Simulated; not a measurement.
# C2H4ClNOSi: a spread of methods and bases, part 2 of 2

Gaussian basis; the settings change from run to run. Earlier steps stand in the parts before.

### Step 6. LC-wPBE/6-31G*

File in.yaml:

```yaml
crystal:
  periodic: [false, false, false]
  atoms:
    - {symbol: C, position_ang: [-0.375813, -1.182631, 0.988676]}
    - {symbol: O, position_ang: [0.765695, -0.626733, 0.356942]}
    - {symbol: Si, position_ang: [0.762371, 0.443249, -0.847730]}
    - {symbol: Cl, position_ang: [-0.143168, -0.265733, -2.528670]}
    - {symbol: C, position_ang: [-0.230977, 1.919689, -0.335906]}
    - {symbol: N, position_ang: [-0.846905, 2.826222, 0.017933]}
    - {symbol: H, position_ang: [-0.027666, -1.789958, 1.823321]}
    - {symbol: H, position_ang: [-0.932448, -1.815210, 0.292627]}
    - {symbol: H, position_ang: [-1.034751, -0.396774, 1.368888]}
    - {symbol: H, position_ang: [2.146663, 0.836579, -1.133279]}
basis:
  gaussian: {orbitals: "6-31G*"}
hamiltonian: {xc: {name: LC-wPBE}}
```

The run is started by

```sh
$ dft run in.yaml --threads 4 --pin off --events-out ev --progress --plain --max-ram 10444MiB
```

The log of the run:

```text
Functional definition: LC-wPBE
  name "LC-wPBE"
  cite "Vydrov & Scuseria, J. Chem. Phys. 125, 234109 (2006) doi:10.1063/1.2409292"
  cite "Heyd & Scuseria, J. Chem. Phys. 120, 7274 (2004) doi:10.1063/1.1668634"
  cite "Ernzerhof & Perdew, J. Chem. Phys. 109, 3313 (1998) doi:10.1063/1.476928"
  cite "Perdew, Burke & Ernzerhof, Phys. Rev. Lett. 77, 3865 (1996) doi:10.1103/PhysRevLett.77.3865"
  parent pbe
  parameter omega = 0.4/bohr
  exchange = pbe_x_sr(omega) + exact_x_lr(omega)
  correlation = pbe_c
1246 factors; their error is unknown
380 factors; integrals over basis functions are off by at most 1.2e-5 eV
mean field evaluation 1: about -26062.7302 eV, gradient 4.9e1 eV
mean field evaluation 2: about -26061.1649 eV, gradient 6.0e1 eV
mean field evaluation 4: about -26067.5763 eV, gradient 3.1e0 eV
mean field evaluation 8: about -26067.5977 eV, gradient 3.8e-2 eV
mean field evaluation 16: about -26067.5171 eV, gradient 4.5e-5 eV
mean field -26067.51708719 eV, -957.9635837565 hartree, gradient 4.5e-5 eV, S^2 0.000000; 0 other end points of the search recorded, 0 dependent functions left out
reference -26067.51708719 eV, -957.9635837566 hartree; 31, 31 occupied and 75, 75 virtual orbitals, 1246 factors
Total energy: -26067.51708719 eV, -957.9635837566 hartree
```

It took 1.2 s on 4 threads of Arm Neoverse V1, shared host.

### Step 7. BLYP/def2-mTZVPP

This run has finite nuclei, D4 dispersion.

in.yaml, as its differences from that of step 6:

```diff
@@ -14,3 +14,3 @@
 basis:
-  gaussian: {orbitals: "6-31G*"}
-hamiltonian: {xc: {name: LC-wPBE}}
+  gaussian: {orbitals: def2-mTZVPP, nuclear_model: gaussian}
+hamiltonian: {xc: {name: BLYP}, dispersion: d4}
```

The command is unchanged.

The log of the run:

```text
Functional definition: BLYP
  name "BLYP"
  cite "Becke, Phys. Rev. A 38, 3098 (1988) doi:10.1103/PhysRevA.38.3098"
  cite "Lee, Yang & Parr, Phys. Rev. B 37, 785 (1988) doi:10.1103/PhysRevB.37.785"
  parameter beta = 0.0042
  parameter a = 0.04918
  parameter b = 0.132
  parameter c = 0.2533
  parameter d = 0.349
  exchange = b88_x(beta = beta)
  correlation = lyp_c(a = a, b = b, c = c, d = d)
1411 factors; their error is unknown
mean field evaluation 1: about -26066.4287 eV, gradient 8.1e1 eV
mean field evaluation 2: about -26012.4549 eV, gradient 1.7e2 eV
mean field evaluation 4: about -26078.0563 eV, gradient 2.4e1 eV
mean field evaluation 8: about -26079.2060 eV, gradient 1.4e-1 eV
mean field evaluation 16: about -26079.1784 eV, gradient 3.1e-4 eV
mean field -26079.17843546 eV, -958.3921304011 hartree, gradient 7.1e-5 eV, S^2 0.000000; 0 other end points of the search recorded, 0 dependent functions left out
reference -26079.17880596 eV, -958.3921440167 hartree; 31, 31 occupied and 129, 129 virtual orbitals, 1411 factors
Total energy: -26079.73567916 eV, -958.4126087295 hartree
```

Run time: 1.4 s. Hardware: 4 threads of Arm Neoverse V1, shared host.

### Step 8. B3LYP5/pcseg-2

Options: atoms shaken by 0.08 Å, a point charge of 0.50 e beside it, the search for lower states set to off.

File in.yaml:

```yaml
crystal:
  periodic: [false, false, false]
  atoms:
    - {symbol: C, position_ang: [-0.393807, -1.021305, 1.053655]}
    - {symbol: O, position_ang: [0.782298, -0.553240, 0.424167]}
    - {symbol: Si, position_ang: [0.809900, 0.427856, -0.982152]}
    - {symbol: Cl, position_ang: [-0.196685, -0.340121, -2.447830]}
    - {symbol: C, position_ang: [-0.223129, 1.858716, -0.376316]}
    - {symbol: N, position_ang: [-0.806619, 2.845936, 0.044534]}
    - {symbol: H, position_ang: [0.098512, -1.858729, 1.689591]}
    - {symbol: H, position_ang: [-0.822357, -1.821054, 0.225981]}
    - {symbol: H, position_ang: [-1.094154, -0.363089, 1.438084]}
    - {symbol: H, position_ang: [2.073552, 0.856504, -1.279619]}
basis:
  gaussian: {orbitals: pcseg-2, point_charges: [{charge: 0.50, position_ang: [5.056, -0.472, 0.020]}]}
hamiltonian: {xc: {name: B3LYP5}}
scf: {lower_state_search: off}
```

The command is unchanged.

The log of the run:

```text
Functional definition: B3LYP5
  name "B3LYP5"
  cite "Stephens, Devlin, Chabalowski & Frisch, J. Phys. Chem. 98, 11623 (1994) doi:10.1021/j100096a001"
  cite "Becke, Phys. Rev. A 38, 3098 (1988) doi:10.1103/PhysRevA.38.3098"
  cite "Lee, Yang & Parr, Phys. Rev. B 37, 785 (1988) doi:10.1103/PhysRevB.37.785"
  cite "Vosko, Wilk & Nusair, Can. J. Phys. 58, 1200 (1980) doi:10.1139/p80-159"
  parameter a0 = 0.2
  parameter ax = 0.72
  parameter ac = 0.81
  exchange = (1 - a0 - ax)*slater_x + ax*b88_x + a0*exact_x
  correlation = (1 - ac)*vwn5_c + ac*lyp_c
these checks for a lower state are left out or cut short: stability, starts, cluster_reference, orbital_swaps, neighbouring_geometries, increment
1390 factors; their error is unknown
mean field evaluation 1: about -26065.7949 eV, gradient 6.7e1 eV
mean field evaluation 2: about -26043.1326 eV, gradient 1.2e2 eV
mean field evaluation 4: about -26074.5227 eV, gradient 1.5e1 eV
mean field evaluation 8: about -26074.9578 eV, gradient 2.5e-1 eV
mean field evaluation 16: about -26075.0221 eV, gradient 3.7e-4 eV
mean field -26075.02205701 eV, -958.2393863105 hartree, gradient 5.3e-6 eV, S^2 0.000000; 0 other end points of the search recorded, 0 dependent functions left out
reference -26075.02235732 eV, -958.2393973466 hartree; 31, 31 occupied and 213, 213 virtual orbitals, 1390 factors
Total energy: -26075.02235732 eV, -958.2393973466 hartree
Checks for a lower state left out: stability, starts, cluster_reference, orbital_swaps, neighbouring_geometries, increment
```

It took 2 s on 4 threads of Arm Neoverse V1, shared host.

### Step 9. PBE/def2-mTZVP

Set apart from the defaults: the search for lower states set to light.

File in.yaml:

```yaml
crystal:
  periodic: [false, false, false]
  atoms:
    - {symbol: C, position_ang: [-0.375813, -1.182631, 0.988676]}
    - {symbol: O, position_ang: [0.765695, -0.626733, 0.356942]}
    - {symbol: Si, position_ang: [0.762371, 0.443249, -0.847730]}
    - {symbol: Cl, position_ang: [-0.143168, -0.265733, -2.528670]}
    - {symbol: C, position_ang: [-0.230977, 1.919689, -0.335906]}
    - {symbol: N, position_ang: [-0.846905, 2.826222, 0.017933]}
    - {symbol: H, position_ang: [-0.027666, -1.789958, 1.823321]}
    - {symbol: H, position_ang: [-0.932448, -1.815210, 0.292627]}
    - {symbol: H, position_ang: [-1.034751, -0.396774, 1.368888]}
    - {symbol: H, position_ang: [2.146663, 0.836579, -1.133279]}
basis:
  gaussian: {orbitals: def2-mTZVP}
hamiltonian: {xc: {name: PBE}}
scf: {lower_state_search: light}
output: {forces: true}
```

Same command.

The log of the run:

```text
Functional definition: PBE
  name "PBE"
  cite "Perdew, Burke & Ernzerhof, Phys. Rev. Lett. 77, 3865 (1996) doi:10.1103/PhysRevLett.77.3865"
  parent pbe
  parameter kappa = 0.804
  parameter beta = 0.06672455060314922
  exchange = pbe_x(kappa = kappa, mu = beta*pi^2/3)
  correlation = pbe_c(beta = beta)
1277 factors; their error is unknown
mean field evaluation 1: about -26053.1610 eV, gradient 7.5e1 eV
mean field evaluation 2: about -26010.8224 eV, gradient 1.6e2 eV
mean field evaluation 4: about -26063.8284 eV, gradient 2.1e1 eV
mean field evaluation 8: about -26064.7011 eV, gradient 1.2e-1 eV
mean field evaluation 16: about -26064.6556 eV, gradient 4.4e-4 eV
mean field -26064.65563798 eV, -957.8584274377 hartree, gradient 2.4e-5 eV, S^2 0.000000; 0 other end points of the search recorded, 0 dependent functions left out
the calculation of the forces begins
reference -26064.65568182 eV, -957.8584290489 hartree; 31, 31 occupied and 106, 106 virtual orbitals, 1277 factors
Total energy: -26064.65568182 eV, -957.8584290489 hartree
Atom 0 at    -0.375813    -1.182631     0.988676 Å, force    -0.247650    -0.107077     0.119248 eV/Å
Atom 1 at     0.765695    -0.626733     0.356942 Å, force     0.560108    -0.353791     0.394570 eV/Å
Atom 2 at     0.762371     0.443249    -0.847730 Å, force     0.124070     0.571514    -0.184331 eV/Å
Atom 3 at    -0.143168    -0.265733    -2.528670 Å, force    -0.250421    -0.220169    -0.546472 eV/Å
Atom 4 at    -0.230977     1.919689    -0.335906 Å, force     0.921007    -1.288762    -0.533632 eV/Å
Atom 5 at    -0.846905     2.826222     0.017933 Å, force    -1.037434     1.526178     0.598212 eV/Å
Atom 6 at    -0.027666    -1.789958     1.823321 Å, force     0.065456    -0.153941     0.207200 eV/Å
Atom 7 at    -0.932448    -1.815210     0.292627 Å, force    -0.158519    -0.167565    -0.137358 eV/Å
Atom 8 at    -1.034751    -0.396774     1.368888 Å, force    -0.180334     0.159012     0.113419 eV/Å
Atom 9 at     2.146663     0.836579    -1.133279 Å, force     0.203716     0.034603    -0.030855 eV/Å
Dipole moment:     0.188286    -0.556600     0.100318 e Å
```

It took 1.5 s on 4 threads of Arm Neoverse V1, shared host.

Largest force 1.940 eV/Å, dipole 2.86 D.

### Step 10. revPBE/6-31++G**

Set apart from the defaults: multiplicity 3, D3(BJ) dispersion.

in.yaml, as its differences from that of step 9:

```diff
@@ -14,5 +14,5 @@
 basis:
-  gaussian: {orbitals: def2-mTZVP}
-hamiltonian: {xc: {name: PBE}}
-scf: {lower_state_search: light}
+  gaussian: {orbitals: "6-31++G**"}
+magnetization: {spin_polarized: true, initial_magnetization: 2}
+hamiltonian: {xc: {name: revPBE}, dispersion: d3bj}
 output: {forces: true}
```

The command is unchanged.

The log of the run:

```text
Functional definition: revPBE
  name "revPBE"
  cite "Zhang & Yang, Phys. Rev. Lett. 80, 890 (1998) doi:10.1103/PhysRevLett.80.890"
  cite "Perdew, Burke & Ernzerhof, Phys. Rev. Lett. 77, 3865 (1996) doi:10.1103/PhysRevLett.77.3865"
  parameter kappa = 1.245
  parameter beta = 0.06672455060314922
  exchange = pbe_x(kappa = kappa, mu = beta*pi^2/3)
  correlation = pbe_c(beta = beta)
1453 factors; their error is unknown
mean field evaluation 1: about -26041.5532 eV, gradient 6.4e1 eV
mean field evaluation 2: about -25674.2662 eV, gradient 1.9e2 eV
mean field evaluation 4: about -26010.9762 eV, gradient 9.2e1 eV
mean field evaluation 8: about -26065.5292 eV, gradient 9.0e0 eV
mean field evaluation 16: about -26066.0767 eV, gradient 3.3e-1 eV
mean field evaluation 32: about -26066.0193 eV, gradient 2.1e-5 eV
mean field evaluation 64: about -26065.9904 eV, gradient 1.5e-1 eV
mean field evaluation 96: about -26064.5036 eV, gradient 2.6e0 eV
mean field evaluation 128: about -26065.8949 eV, gradient 1.3e-1 eV
mean field -26066.01925272 eV, -957.9085393550 hartree, gradient 8.7e-6 eV, S^2 2.003126; 10 other end points of the search recorded, 0 dependent functions left out
the calculation of the forces begins
reference -26066.01936613 eV, -957.9085435228 hartree; 32, 30 occupied and 114, 116 virtual orbitals, 1453 factors
Total energy: -26066.63586930 eV, -957.9311995964 hartree
Atom 0 at    -0.375813    -1.182631     0.988676 Å, force    -0.103258    -0.333281     0.384895 eV/Å
Atom 1 at     0.765695    -0.626733     0.356942 Å, force     0.380876    -2.150488     1.491578 eV/Å
Atom 2 at     0.762371     0.443249    -0.847730 Å, force    -0.231475     4.242261    -0.837599 eV/Å
Atom 3 at    -0.143168    -0.265733    -2.528670 Å, force    -0.586513    -0.912966    -0.823781 eV/Å
Atom 4 at    -0.230977     1.919689    -0.335906 Å, force     7.559382   -10.889965    -4.136113 eV/Å
Atom 5 at    -0.846905     2.826222     0.017933 Å, force    -6.951642    10.221091     3.863381 eV/Å
Atom 6 at    -0.027666    -1.789958     1.823321 Å, force     0.115778    -0.197194     0.262877 eV/Å
Atom 7 at    -0.932448    -1.815210     0.292627 Å, force    -0.237545    -0.176809    -0.303209 eV/Å
Atom 8 at    -1.034751    -0.396774     1.368888 Å, force    -0.222956     0.298808     0.023470 eV/Å
Atom 9 at     2.146663     0.836579    -1.133279 Å, force     0.277354    -0.101457     0.074501 eV/Å
Dipole moment:     0.031283    -0.738177     0.195388 e Å
```

Wall time 24 s (4 threads of Arm Neoverse V1, shared host).

Largest force 13.887 eV/Å, dipole 3.67 D, ⟨S²⟩ 2.003.

### Step 11. All runs side by side

```csv
level,charge,multiplicity,geometry,functions,energy (eV),time
PBE0-DH/def2-SVPD,0,1,"relaxed, point charge",166,-26052.528,10 s
B2GP-PLYP/def2-TZVPD,-1,2,shaken,276,-26066.166,2.2 min
B3LYP/ANO-RCC-VTZP,0,1,relaxed,244,-26141.316,10 s
B97M-V/ANO-RCC-VTZP,0,1,relaxed,244,-26061.218,4.7 min
LC-wPBE/6-31G*,0,1,relaxed,106,-26067.517,1.2 s
BLYP/def2-mTZVPP,0,1,relaxed,160,-26079.736,1.4 s
B3LYP5/pcseg-2,0,1,"shaken, point charge",244,-26075.022,2 s
PBE/def2-mTZVP,0,1,relaxed,137,-26064.656,1.5 s
revPBE/6-31++G**,0,3,relaxed,146,-26066.636,24 s
```

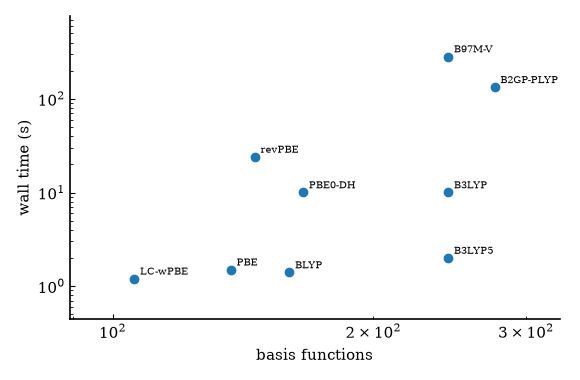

Wall time against the number of basis functions (shared host).

### Step 12. What came out

The summary covers parts 1 to 2.

```
                                         quantity                         value
                                             runs                             9
                                         quickest         LC-wPBE/6-31G*, 1.2 s
                                          slowest  B97M-V/ANO-RCC-VTZP, 4.7 min
spread of total energies, same state and geometry                       80.1 eV
```

**Reading.** B97M-V/ANO-RCC-VTZP took 236 times as long as LC-wPBE/6-31G*. The jobs differ in tasks and options as well as level. The totals spread over 80 eV; they can't be compared across methods or bases. Some of these runs are scalar-relativistic and others not, which shifts the totals of all-electron atoms past neon by eV; core potentials, where a basis has them, take the core out of the total altogether. At the PBE0-D4/def2-TZVP geometry and in the same state, runs without warnings or point charges leave forces up to 1.94 eV/Å (PBE/def2-mTZVP).
